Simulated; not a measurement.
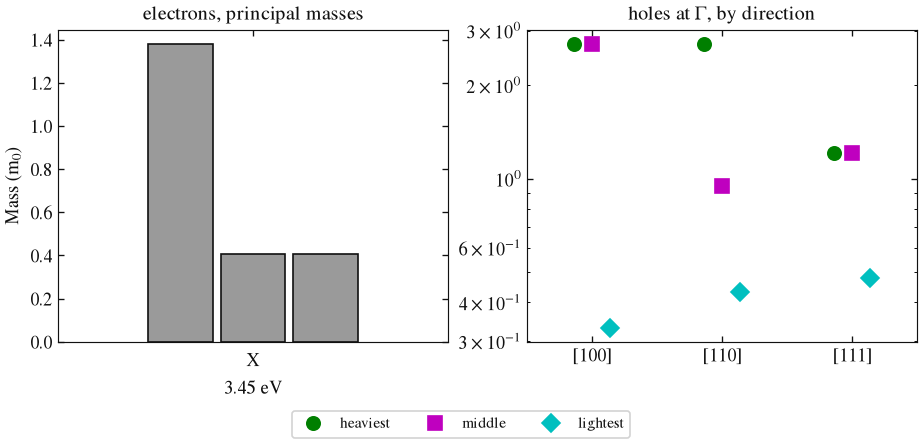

Effective masses at the band extrema of rocksalt CaO, space group Fm-3m (No. 225), 2 atoms in the primitive cell, in a cell relaxed beforehand (cubic a = 4.708 Å), in units of the free-electron mass, from finite differences of the levels. Left, the three principal masses of each conduction valley, with its energy above the valence top; right, the masses of the bands that meet at the valence top.

Level of theory: LDA, all-electron LAPW, no spin polarisation, no spin-orbit coupling, 8×8×8 k mesh.

What are the masses of the lowest valley?

It lies at X, 3.45 eV above the valence top, with one mass of 1.38 and two of 0.405. Its 3 equivalent valleys give a density-of-states mass N^(2/3) (m1 m2 m3)^(1/3) = 1.27, and averaged over them a conductivity mass 3/(1/m1 + 1/m2 + 1/m3) = 0.529.

How do the hole masses depend on direction?

Along [100] 2.72, 2.72 and 0.332; along [110] 2.72, 0.944 and 0.43; along [111] 1.21, 1.21 and 0.478.

LDA, GGA and most meta-GGA functionals understate gaps. Without spin-orbit coupling the bands that meet at the top aren't the heavy and light holes of experiment. An understated gap makes light masses too light.

A run of the calculation behind this (2 atoms in its input) needed 4.5 s (wall time) on one thread of Arm Neoverse V2, with a peak memory of 0.23 GiB. Command: `dft run input.yaml --threads 1 --pin off --max-ram 3072MiB --backend cpu --events-out ev --progress --plain --runs-dir out`. The host was shared, and the program was a development build.
